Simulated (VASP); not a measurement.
# Band structures of ZrS₂ and ZrSe₂

ZrS₂ and ZrSe₂ in one structure type (P3̄m1), both from a PBE calculation by VASP. They differ in one element alone, S and Se, which stand in one column of the periodic table. Each panel has its zero at its own valence-band top.

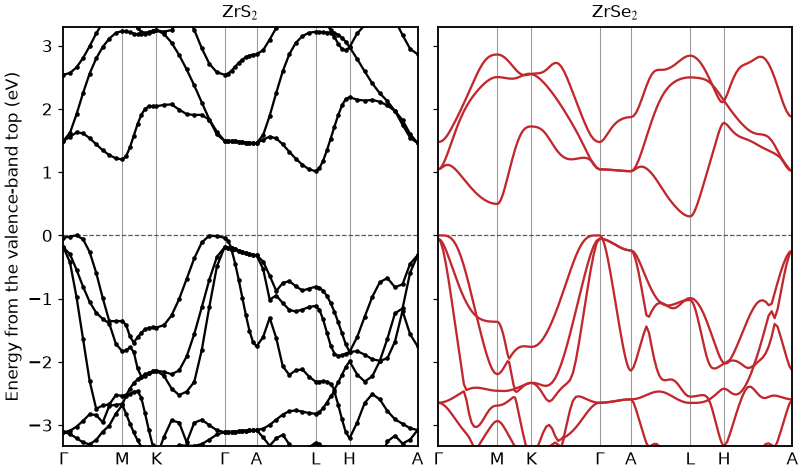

```
compound  a (Å)  gap on the path (eV)      kind                                     valence top  conduction bottom
    ZrS₂   3.66                  1.02  indirect  between Γ and M (about 22 % of the way from Γ)                  L
   ZrSe₂   3.80                  0.30  indirect                                               Γ                  L
```

From ZrS₂ to ZrSe₂ the gap falls, from 1.02 to 0.30 eV. Both gaps are indirect on this path. Spin–orbit coupling is left out, which matters most for the heaviest of them.

Wall times of the underlying runs (VASP, SCF and bands, PBE, 3 atoms), all on 4 MPI ranks of Intel Xeon 6975P-C (Granite Rapids), shared host:

| formula | k-mesh | cutoff | wall time |
| --- | --- | --- | --- |
| ZrS2 | 8×8×4 | 350 eV | 6.8 s |
| ZrSe2 | 12×12×6 | 400 eV | 34 s |
